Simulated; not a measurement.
# CoTe2 (Pnnm): electron–phonon coupling and resistivity

How good a conductor is CoTe2 (Pnnm) when only phonons scatter, and how much computing does the answer need?

Method: DFT PBEsol, scalar-relativistic, plane waves, PAW; PAW set soft_1.

Experimental background.

For CoTe2 (Te self-flux grown single crystal), “CoTe2: A quantum critical Dirac metal with strong spin fluctuations” (2022, arxiv:2208.13334) gives, by heat capacity: Sommerfeld coefficient γ (electronic specific heat coefficient from C/T vs T^2 below 7 K (unit …) 12.45 mJ/(mol K²).

## (1) The starting structure

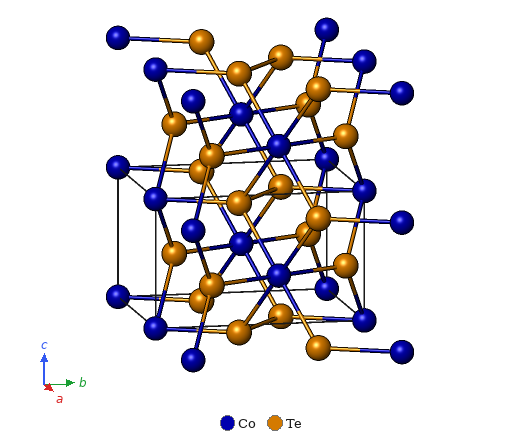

The cell as given, slightly off an axis (cobalt blue, tellurium orange). 2×1×2 cells are drawn. Some periodic images of atoms are drawn too.

## (2) Relaxing cell and atoms

Lattice constant and positions set the bands and the force constants, so the cell is relaxed first.

File input.yaml:

```yaml
crystal:
  lattice:
    - [5.301, 0.0, 0.0]
    - [0.0, 6.298, 0.0]
    - [0.0, 0.0, 3.882]
  atoms:
    - { symbol: Co, position: [0.0, 0.0, 0.0], spin: 0.36 }
    - { symbol: Co, position: [0.5, 0.5, 0.5], spin: 0.36 }
    - { symbol: Te, position: [0.22, 0.36, 0.0] }
    - { symbol: Te, position: [0.28, 0.86, 0.5] }
    - { symbol: Te, position: [0.78, 0.64, 0.0] }
    - { symbol: Te, position: [0.72, 0.14, 0.5] }
kpoints:
  mp_grid: { grid: [6, 4, 6] }
hamiltonian:
  xc: pbesol
  pseudopotentials: { kind: paw, paw: { folder: soft_1 }, xc_functional: pbe }
scf:
  occupations: { method: gaussian, width: 0.1 }
output:
  forces: true
  stress: true
  eigenvalues: true
  populations: true
magnetization:
  spin_polarized: true
relax:
  adjacent_minimum: "off"
  f_tol: 0.005
  max_steps: 80
  cell: { stress_tol: 0.05 }
```

The run is started by

```
$ dft run input.yaml --threads 8 --pin off --max-ram 20480MiB --backend cpu --events-out ev --progress --plain --runs-dir out
```

Numbers of over 12 decimals in the logs are rounded to 6 here.

Log:

```text
Engine: dft, aarch64-unknown-linux-gnu
Pseudopotentials: kind: paw
Pseudopotential: Co, paw, valence charge 17, recommended cutoff 420 eV (normal), soft_1/Co.paw
Pseudopotential: Te, paw, valence charge 16, recommended cutoff 420 eV (normal), soft_1/Te.paw
Functional definition: PBEsol
  exchange = pbesol_x
  correlation = pbesol_c
Crystal: 6 atoms, lattice volume = 129.603 Å³
Basis set: ecut = 420 eV, 2557 PW (Γ), exchange–correlation on 72×90×54 points (8 copies of the dense FFT grid, shifted against one another)
Bands: 60, of which v1, the nominal top of the filled ones, is band 49 counted from 1 (48 counted from 0)
Symmetry: 8 space group operations
Space group: Pnnm (ITA 58), of the structure as read, at distance tolerance 5.1e-5 Å
Magnetic group: BNS 58.393 (UNI 491), of the structure as read, at distance tolerance 5.1e-5 Å
k-points: 48 of 144
Non-local potential: Co, projectors of the file, l = 0: 3, l = 1: 2, l = 2: 3, l = 3: 1
Non-local potential: Te, projectors of the file, l = 0: 2, l = 1: 2, l = 2: 2, l = 3: 1
PAW form: soft (Blöchl's): semilocal exchange-correlation on the pseudo side does not see the compensation charge
PAW frozen core: Co, regenerated for the run's functional, and the local potential with it (the file was generated under x = pbe(κ = 0.804, μ = 0.219515), c = pbe(β = 0.066725))
PAW frozen core: Te, regenerated for the run's functional, and the local potential with it (the file was generated under x = pbe(κ = 0.804, μ = 0.219515), c = pbe(β = 0.066725))
PAW one-centre angular grid: Co, 590 points (default); XC on 64 Gauss nodes
PAW one-centre angular grid: Te, 590 points (default); XC on 64 Gauss nodes
Initial density: superposition of atomic densities (chi_scale 0.1, normalization cell)
Starting moments: Σ|m| = 0.72 μB on 2 of 6 sites
Initial wavefunctions: pseudopotential atomic-orbital guess
Functional: x = pbesol(κ = 0.804, μ = 0.123457), c = pbesol(β = 0.046)
SCF iter   1: F=—  HF=-37789.904995 eV  |F-HF|=—  |Δ(HF+E_count)|=         —  Δρ=2.39e-2 (↑2.39e-2 ↓2.22e-2)  dr2=4.01e0  dr2_m=1.50e-2  M=0.760 μB ∫|m|=0.812 μB  β_m=0.30  ethr=3.10e-3  ⟨swp⟩=7.5  Hψ=23082  notcnv=0  defer=77
Mixer restart at iter 1: flushing history
preconditioner: auto → Kerker (q_TF=auto, 2.604 Å⁻¹)  [metal: Δε(μ)=0.003 eV  Ē_g=8.056 eV  σ=0.100 eV  W_gap=0.02  n_scr=42 (ndim 8)  ℏωp=21.1 eV  f_vac=0.000  D(μ)=5.03/eV (n_scr^D=42)]
spin=Collinear: Kerker preconditioning applied to the charge; magnetization (m = ρ↑ − ρ↓) channel mixes plain (no charge-response kernel on spin).
SCF iter   2: F=—  HF=-37791.796400 eV  |F-HF|=—  |Δ(HF+E_count)|=    1.89e0  Δρ=2.02e-2 (↑2.02e-2 ↓1.92e-2)  dr2=3.46e0  dr2_m=6.15e-3  M=0.749 μB ∫|m|=0.809 μB  β_m=0.40  ethr=3.10e-3  ⟨swp⟩=2.0  Hψ=7146  notcnv=0  defer=469
SCF iter   3: F=—  HF=-37793.885490 eV  |F-HF|=—  |Δ(HF+E_count)|=    2.09e0  Δρ=8.80e-3 (↑8.80e-3 ↓7.94e-3)  dr2=4.19e-1  dr2_m=9.43e-4  M=0.704 μB ∫|m|=0.785 μB  β_m=0.58  ethr=3.10e-3  ⟨swp⟩=3.0  Hψ=8575  notcnv=0  defer=471
SCF iter   4: F=—  HF=-37793.758764 eV  |F-HF|=—  |Δ(HF+E_count)|=   1.27e-1  Δρ=6.49e-3 (↑5.59e-3 ↓6.49e-3)  dr2=3.51e-1  dr2_m=2.76e-4  M=0.693 μB ∫|m|=0.774 μB  β_m=0.54  ethr=4.27e-4  ⟨swp⟩=2.1  Hψ=11750  notcnv=0  defer=460
SCF iter   5: F=—  HF=-37793.611222 eV  |F-HF|=—  |Δ(HF+E_count)|=   1.48e-1  Δρ=8.31e-3 (↑8.31e-3 ↓8.11e-3)  dr2=2.16e-1  dr2_m=2.67e-5  M=0.701 μB ∫|m|=0.781 μB  β_m=0.77  ethr=3.59e-4  ⟨swp⟩=2.8  Hψ=8127  notcnv=0  defer=460
SCF iter   6: F=—  HF=-37793.694287 eV  |F-HF|=—  |Δ(HF+E_count)|=         —  Δρ=4.87e-3 (↑2.58e-3 ↓4.87e-3)  dr2=4.64e-2  dr2_m=1.76e-3  M=0.755 μB ∫|m|=0.837 μB  β_m=0.77  ethr=2.21e-4  ⟨swp⟩=2.1  Hψ=7862  notcnv=0  defer=454
Mixer restart at iter 6: flushing history
SCF iter   7: F=—  HF=-37793.720999 eV  |F-HF|=—  |Δ(HF+E_count)|=   2.67e-2  Δρ=4.09e-3 (↑4.09e-3 ↓2.83e-3)  dr2=3.55e-2  dr2_m=5.02e-4  M=0.762 μB ∫|m|=0.847 μB  β_m=0.60  ethr=4.74e-5  ⟨swp⟩=2.0  Hψ=11062  notcnv=0  defer=454
SCF iter   8: F=—  HF=-37793.707410 eV  |F-HF|=—  |Δ(HF+E_count)|=   1.36e-2  Δρ=1.77e-3 (↑9.31e-4 ↓1.77e-3)  dr2=2.60e-3  dr2_m=1.95e-3  M=0.795 μB ∫|m|=0.883 μB  β_m=0.80  ethr=3.63e-5  ⟨swp⟩=2.0  Hψ=11084  notcnv=0  defer=454
SCF iter   9: F=—  HF=-37793.707416 eV  |F-HF|=—  |Δ(HF+E_count)|=   5.83e-6  Δρ=1.06e-3 (↑4.27e-4 ↓1.06e-3)  dr2=6.87e-4  dr2_m=6.11e-4  M=0.820 μB ∫|m|=0.912 μB  β_m=0.90  ethr=2.66e-6  ⟨swp⟩=2.0  Hψ=7399  notcnv=0  defer=454
SCF iter  10: F=—  HF=-37793.707375 eV  |F-HF|=—  |Δ(HF+E_count)|=   4.07e-5  Δρ=4.96e-4 (↑4.96e-4 ↓2.18e-4)  dr2=1.65e-4  dr2_m=1.39e-4  M=0.830 μB ∫|m|=0.926 μB  β_m=0.94  ethr=7.01e-7  ⟨swp⟩=2.3  Hψ=9819  notcnv=0  defer=454
SCF iter  11: F=—  HF=-37793.707338 eV  |F-HF|=—  |Δ(HF+E_count)|=   3.72e-5  Δρ=1.59e-4 (↑1.27e-4 ↓1.59e-4)  dr2=8.13e-6  dr2_m=2.26e-5  M=0.845 μB ∫|m|=0.944 μB  β_m=0.88  ethr=1.69e-7  ⟨swp⟩=2.0  Hψ=9588  notcnv=0  defer=454
SCF iter  12: F=—  HF=-37793.707342 eV  |F-HF|=—  |Δ(HF+E_count)|=   4.17e-6  Δρ=3.91e-5 (↑1.89e-5 ↓3.91e-5)  dr2=3.48e-6  dr2_m=1.72e-7  M=0.853 μB ∫|m|=0.954 μB  β_m=0.94  ethr=8.29e-9  ⟨swp⟩=2.0  Hψ=10065  notcnv=0  defer=454
SCF iter  13: F=—  HF=-37793.707343 eV  |F-HF|=—  |Δ(HF+E_count)|=   7.24e-7  Δρ=4.17e-5 (↑1.16e-5 ↓4.17e-5)  dr2=1.16e-6  dr2_m=8.16e-7  M=0.853 μB ∫|m|=0.954 μB  β_m=0.95  ethr=3.55e-9  ⟨swp⟩=1.4  Hψ=5847  notcnv=0  defer=454
SCF iter  14: F=—  HF=-37793.707343 eV  |F-HF|=—  |Δ(HF+E_count)|=   5.46e-8  Δρ=2.29e-5 (↑2.36e-6 ↓2.29e-5)  dr2=5.78e-7  dr2_m=1.72e-7  M=0.854 μB ∫|m|=0.955 μB  β_m=0.98  ethr=1.18e-9  ⟨swp⟩=1.5  Hψ=6278  notcnv=0  defer=454
SCF iter  15: F=—  HF=-37793.707343 eV  |F-HF|=—  |Δ(HF+E_count)|=   3.14e-8  Δρ=5.28e-6 (↑1.82e-6 ↓5.28e-6)  dr2=5.83e-8  dr2_m=3.88e-9  M=0.854 μB ∫|m|=0.956 μB  β_m=0.99  ethr=5.90e-10  ⟨swp⟩=1.9  Hψ=6475  notcnv=0  defer=454
SCF iter  16: F=—  HF=-37793.707343 eV  |F-HF|=—  |Δ(HF+E_count)|=   2.36e-9  Δρ=1.70e-6 (↑1.70e-6 ↓7.49e-7)  dr2=7.36e-9  dr2_m=3.16e-10  M=0.854 μB ∫|m|=0.956 μB  β_m=0.81  ethr=5.95e-11  ⟨swp⟩=2.0  Hψ=7271  notcnv=0  defer=454
SCF iter  17: F=-37793.707343 eV  HF=-37793.707343 eV  |F-HF|=5.11e-9  |Δ(HF+E_count)|=  2.76e-10  Δρ=1.09e-6 (↑9.47e-7 ↓1.09e-6)  dr2=5.63e-9  dr2_m=7.93e-12  M=0.854 μB ∫|m|=0.956 μB  ethr=7.51e-12  ⟨swp⟩=10.4  Hψ=21211  notcnv=0
SCF 1 converged in 17 iterations: F = -37793.707343 eV  dr2 = 5.63e-9
  greatest PAW one-centre occupation: 1.001 electrons in one spin orbital (limit 2), on the Co atom at site 1 (counted from 0), in its partial waves of l = 1
[...]
Initial wavefunctions: pseudopotential atomic-orbital guess (no wavefunctions were taken with the density)
iter 1 solved again at ethr=2.26e-7 eV; its pass at ethr=3.10e-3 eV (dr2=2.22e-4 eV) is discarded
SCF iter   1: F=—  HF=-37793.789951 eV  |F-HF|=—  |Δ(HF+E_count)|=         —  Δρ=3.57e-5 (↑3.57e-5 ↓3.57e-5)  dr2=4.59e-6  dr2_m=3.52e-13  M=-0.000 μB ∫|m|=0.000 μB  β_m=0.65  ethr=2.26e-7  ⟨swp⟩=3.2  Hψ=38100  notcnv=0
preconditioner: auto → Kerker (q_TF=auto, 2.104 Å⁻¹)  [metal: Δε(μ)=0.037 eV  Ē_g=8.350 eV  σ=0.100 eV  W_gap=0.21  n_scr=20 (ndim 8)  ℏωp=21.5 eV  f_vac=0.004  D(μ)=5.47/eV (n_scr^D=42)]
spin=Collinear: Kerker preconditioning applied to the charge; magnetization (m = ρ↑ − ρ↓) channel mixes plain (no charge-response kernel on spin).
SCF iter   2: F=—  HF=-37793.789951 eV  |F-HF|=—  |Δ(HF+E_count)|=   2.74e-7  Δρ=1.09e-5 (↑1.09e-5 ↓1.09e-5)  dr2=1.30e-7  dr2_m=1.67e-14  M=-0.000 μB ∫|m|=0.000 μB  β_m=0.52  ethr=4.68e-9  ⟨swp⟩=2.0  Hψ=9755  notcnv=0
SCF iter   3: F=—  HF=-37793.789952 eV  |F-HF|=—  |Δ(HF+E_count)|=   4.02e-7  Δρ=6.01e-6 (↑6.00e-6 ↓6.01e-6)  dr2=1.01e-7  dr2_m=6.71e-14  M=-0.000 μB ∫|m|=0.000 μB  β_m=0.51  ethr=1.33e-10  ⟨swp⟩=2.2  Hψ=10572  notcnv=0
SCF iter   4: F=—  HF=-37793.789952 eV  |F-HF|=—  |Δ(HF+E_count)|=   1.51e-7  Δρ=5.50e-6 (↑5.50e-6 ↓5.48e-6)  dr2=1.09e-7  dr2_m=8.37e-14  M=-0.000 μB ∫|m|=0.000 μB  β_m=0.72  ethr=1.03e-10  ⟨swp⟩=2.0  Hψ=6956  notcnv=0
SCF iter   5: F=—  HF=-37793.789952 eV  |F-HF|=—  |Δ(HF+E_count)|=   3.62e-7  Δρ=7.06e-6 (↑7.06e-6 ↓7.04e-6)  dr2=2.26e-7  dr2_m=6.08e-14  M=-0.000 μB ∫|m|=0.000 μB  β_m=0.86  ethr=1.03e-10  ⟨swp⟩=2.0  Hψ=6542  notcnv=0
SCF iter   6: F=—  HF=-37793.789953 eV  |F-HF|=—  |Δ(HF+E_count)|=   2.48e-7  Δρ=5.32e-6 (↑5.32e-6 ↓5.31e-6)  dr2=1.35e-7  dr2_m=6.02e-14  M=-0.000 μB ∫|m|=0.000 μB  β_m=0.93  ethr=1.03e-10  ⟨swp⟩=2.0  Hψ=7422  notcnv=0
SCF iter   7: F=—  HF=-37793.789953 eV  |F-HF|=—  |Δ(HF+E_count)|=   1.43e-7  Δρ=1.24e-6 (↑1.24e-6 ↓1.23e-6)  dr2=6.95e-9  dr2_m=4.45e-14  M=-0.000 μB ∫|m|=0.000 μB  β_m=0.97  ethr=1.03e-10  ⟨swp⟩=2.4  Hψ=10426  notcnv=0
SCF iter   8: F=—  HF=-37793.789953 eV  |F-HF|=—  |Δ(HF+E_count)|=   3.49e-9  Δρ=4.66e-8 (↑4.66e-8 ↓4.15e-8)  dr2=8.07e-12  dr2_m=2.97e-14  M=-0.000 μB ∫|m|=0.000 μB  β_m=0.98  ethr=7.09e-12  ⟨swp⟩=2.1  Hψ=10345  notcnv=0
SCF iter   9: F=—  HF=-37793.789953 eV  |F-HF|=—  |Δ(HF+E_count)|=  7.28e-11  Δρ=1.17e-7 (↑1.11e-7 ↓1.17e-7)  dr2=6.73e-11  dr2_m=9.09e-15  M=-0.000 μB ∫|m|=0.000 μB  β_m=0.99  ethr=1.00e-12  ⟨swp⟩=1.1  Hψ=5780  notcnv=0
SCF iter  10: F=—  HF=-37793.789953 eV  |F-HF|=—  |Δ(HF+E_count)|=  1.46e-11  Δρ=3.30e-8 (↑3.30e-8 ↓1.59e-8)  dr2=3.36e-12  dr2_m=9.08e-14  M=-0.000 μB ∫|m|=0.000 μB  β_m=1.00  ethr=1.00e-12  ⟨swp⟩=1.0  Hψ=5760  notcnv=0  recentre
SCF iter  11: F=-37793.789953 eV  HF=-37793.789953 eV  |F-HF|=1.46e-11  |Δ(HF+E_count)|=  2.91e-11  Δρ=2.97e-8 (↑2.52e-8 ↓2.97e-8)  dr2=3.99e-12  dr2_m=6.74e-15  M=-0.000 μB ∫|m|=0.000 μB  ethr=1.00e-12  ⟨swp⟩=3.2  Hψ=17630  notcnv=0
the starting moments were not kept: the SCF closed with an absolute magnetisation of 3.7e-6 μB, where they sum to 0.72 μB in size (2 sites). That is at most 0.1 of that sum. Measured as dr2_m measures the in/out step, that magnetisation stands 1.2e-11 eV from none, at or under the dr2_threshold of 6.0e-11 eV: it is no larger than a step whose dr2_m would equal this threshold.
SCF 6 converged in 11 iterations: F = -37793.789953 eV  dr2 = 3.99e-12
relax step   6: F+E_penalty+E_count = -37793.78995267 eV  Δ(F+E_penalty+E_count) = +1.474e-3 eV  max|allowed force component| = 1.320e-3 eV/Å  Δτ_max = 0.0000 Å  P = -0.006 GPa  Ω = 125.782 Å³  stress off target by 1.60e-2 GPa  SCF on the basis re-selected at this cell (its energy is not comparable with the rows above)  (11 SCF iters)
basis re-selected at this cell: Δ(F+E_penalty+E_count) = +1.474e-3 eV, ΔP = +0.003 GPa vs the last step (what re-selecting the basis moved, of the pressure what is left beyond the Pulay correction that the steps carried, after the strain that the cell walked since its last selection, with what the two solves' SCF thresholds leave and, on support functions, any second-order correction that the steps lacked; it is no m [...]
SCF converged after 11 iterations
Magnetization: -0.0000 μB (49.0000 up, 49.0000 down)
Absolute magnetization: 0.0000 μB (∫|ρ↑−ρ↓|, with the PAW one-centre terms)
Spin contamination: 0.0000 ħ² per cell (⟨S²⟩ above its minimum at these occupations)
Per-site moments (μB) at R_I (Å): [(-1.5687588233529948e-6, 1.046653), (-1.568758823627096e-6, 1.046653), (-3.779297740728619e-8, 1.046653), (-3.779297774680709e-8, 1.046653), (-3.7792977556952885e-8, 1.046653), (-3.779297778750446e-8, 1.046653)]
Free energy (F): -37793.789953 eV
Harris-Foulkes:  -37793.789953 eV  (|F-HF|=1.46e-11)
Internal energy: -37793.762598 eV  (E = F + TS)
E sigma→0 (E₀):  -37793.776275 eV
Entropy (-TS):   -0.027355 eV (-4.559 meV/atom)
Fermi energy:    13.968608 eV
--- Per-component energies (eV) ---
  E_band       = -1411.578440
  E_kinetic    = 1288.087663
  E_local      = -12610.865486  (includes V_loc(G=0)·N_el)
  E_nonlocal   = 1154.825056
  E_hartree    = 6059.054949
  E_xc         = -674.068279
  E_vxc        = -650.681764  (∫ρ·V_xc dr)
  E_paw        = -21462.162192  (= ΣΔE_a)
  E_vpaw       = -2711.054287  (= ΣTr[D̂ρ^β])
  E_aug_tail   = 0.000294  (compensation charges beyond the density's cutoff)
  E_ewald      = -11550.510686
  E_core_change = 1.876084  (= ΣΔE_core)
  E_smearing   = -0.027355  (= −TS)
  E_closure    = -0.000000  (closes the sum)
  Σ components = -37793.789953   (vs F -37793.789953, Δ=0.00e0)
--- Forces (eV/Å), atoms counted from 1 ---
  atom   1  Co    -0.00000000     0.00000000     0.00000000
  atom   2  Co     0.00000000     0.00000000     0.00000000
  atom   3  Te     0.00131994     0.00088446     0.00000000
  atom   4  Te    -0.00131994     0.00088446     0.00000000
  atom   5  Te    -0.00131994    -0.00088446    -0.00000000
  atom   6  Te     0.00131994    -0.00088446    -0.00000000
  max |Σ_I F_I| component: 6.94e-18 eV/Å
--- Stress (GPa, compression-positive) ---
       -0.005364       0.000000       0.000000
        0.000000       0.002768      -0.000000
        0.000000      -0.000000      -0.016019
  P = ⅓ Tr σ = -0.0062 GPa (-0.062 kbar)
--- Band table (eV; the first three rows and the last of 96) ---
  k-point 0 ↑: bands = [... 45 lower, 12.5049, 12.7187, 13.5094, 13.6357, 15.0008, 15.7316, 15.9697, 16.1493, ... 7 higher]
  k-point 1 ↑: bands = [... 45 lower, 12.2609, 12.8652, 13.2172, 13.8019, 14.2423, 14.7765, 15.7103, 15.8248, ... 7 higher]
  k-point 2 ↑: bands = [... 45 lower, 12.3492, 12.7389, 12.8097, 13.7247, 14.0332, 14.0759, 14.8398, 15.0129, ... 7 higher]
  k-point 47 ↓: bands = [... 45 lower, 12.5188, 12.6735, 12.6735, 14.3921, 14.3921, 14.7174, 14.7174, 15.0694, ... 7 higher]
--- Relaxed structure (5 steps of the walk, 3 accepted, 1 SCFs on fresh bases) ---
  F+E_penalty+E_count = -37793.78995267 eV   max|allowed force component| = 1.320e-3 eV/Å   (the final SCF, on the basis selected at the relaxed cell)
  cell:  # Å, volume = 125.7823 Å³
    - [5.263209, 0, 0]
    - [0, 6.184092, 0]
    - [0, 0, 3.864498]
  atoms:
    - { symbol: Co, position: [0, 0, 0] }
    - { symbol: Co, position: [0.5, 0.5, 0.500000] }
    - { symbol: Te, position: [0.229700, 0.360734, 0] }
    - { symbol: Te, position: [0.270300, 0.860734, 0.500000] }
    - { symbol: Te, position: [0.770300, 0.639266, 0] }
    - { symbol: Te, position: [0.729700, 0.139266, 0.500000] }
--- Löwdin populations: 6 sites ---
  site symbol       q [e]    m [muB]
     0     Co     16.7150    -0.0000
     1     Co     16.7150    -0.0000
     2     Te     15.9600    -0.0000
     3     Te     15.9600    -0.0000
     4     Te     15.9600    -0.0000
     5     Te     15.9600    -0.0000
  spilling = 0.007449 (of n_electrons = 98.000000)
```

The job ended after 69 s (8 threads of Arm Neoverse V2, shared host; peak memory 0.99 GiB; 7.9 min of CPU time).

Relaxation path:

| step | energy less that of the first step (eV) | largest force component (eV/Å) | pressure (GPa) | volume (Å³) |
| --- | --- | --- | --- | --- |
| 1 | 0.0000 | 0.4271 | -2.81 | 129.60 |
| 2 | 0.0046 | 0.4815 | 1.20 | 124.92 |
| 3 | -0.0829 | 0.0500 | -0.18 | 125.93 |
| 4 | -0.0816 | 0.0198 | -0.08 | 125.93 |
| 5 | -0.0841 | 0.0014 | -0.01 | 125.78 |
| 6* | -0.0826 | 0.0013 | -0.01 | 125.78 |

Relaxation steps marked * repeat the geometry before them on a plane-wave basis chosen anew for their cell, so energy and pressure can jump there. Relaxation steps 2, 4 were tried and not accepted.

Forces are held to the 8 operations that the run works with; a distortion that breaks them can't arise in this run.

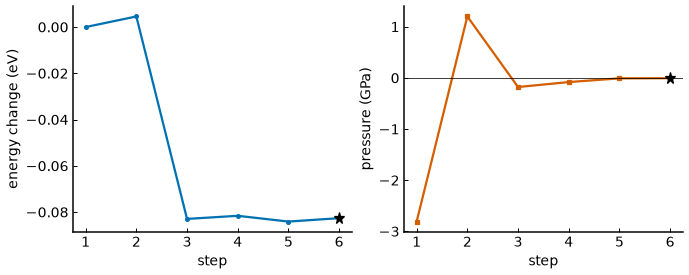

Energy and pressure along the relaxation. Stars mark steps on a basis chosen anew.

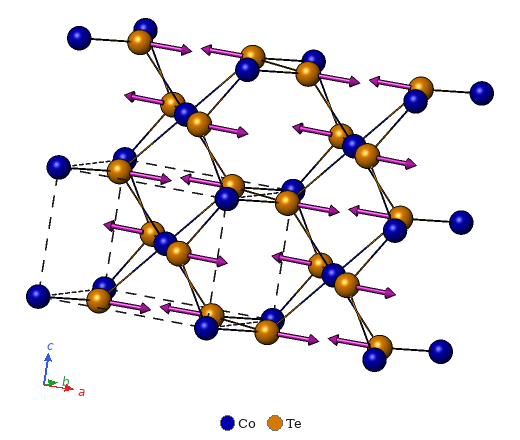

Displacements in the relaxation, exaggerated, measured against the changing cell; the longest in the cell stands for 0.05 Å. 2×1×2 cells are drawn. Some periodic images of atoms are drawn too.

| conventional cell, symmetrised | before | after | change |
| --- | --- | --- | --- |
| a (Å) | 5.301 | 5.263 | -0.7 % |
| b (Å) | 6.298 | 6.184 | -1.8 % |
| c (Å) | 3.882 | 3.864 | -0.5 % |
| volume (Å³/atom) | 21.60 | 20.96 | -2.9 % |

The atoms that moved most (Å, as changes of fractional coordinates times the final cell):

| atom | dx | dy | dz | length |
| --- | --- | --- | --- | --- |
| Te3 | 0.051 | 0.005 | 0.000 | 0.051 |
| Te6 | 0.051 | -0.005 | 0.000 | 0.051 |
| Te4 | -0.051 | 0.005 | 0.000 | 0.051 |
| Te5 | -0.051 | -0.005 | 0.000 | 0.051 |

The relaxed structure:

```cif
data_structure
_symmetry_space_group_name_H-M 'P 1'
_symmetry_Int_Tables_number 1
_cell_length_a 5.2632
_cell_length_b 6.1841
_cell_length_c 3.8645
_cell_angle_alpha 90.000
_cell_angle_beta 90.000
_cell_angle_gamma 90.000
_cell_volume 125.78
loop_
_atom_site_label
_atom_site_type_symbol
_atom_site_fract_x
_atom_site_fract_y
_atom_site_fract_z
_atom_site_occupancy
Co1 Co 0.00000 0.00000 0.00000 1
Co2 Co 0.50000 0.50000 0.50000 1
Te3 Te 0.22970 0.36073 0.00000 1
Te4 Te 0.27030 0.86073 0.50000 1
Te5 Te 0.77030 0.63927 0.00000 1
Te6 Te 0.72970 0.13927 0.50000 1
```

This step gave:

| Item | Value |
| --- | --- |
| pressure | -0.006205 GPa |
| volume per atom | 20.96 Å³/atom |
| metallic on mesh | yes |
| gap on the k-mesh | 0 eV |

The largest force is now 0.0013 eV/Å and the largest stress component 0.016 GPa.

(Continued in part 2 of 3.)

[Logs are printed without paths, hosts, clocks, repeated set-up lines and the standing remarks that a program may print on its own settings, such as how far it seeks lower states.]

[Hosts, paths, dates, database ids (printed as entryN), source tags and the programs' standing remarks are cut or masked in the printed files.]
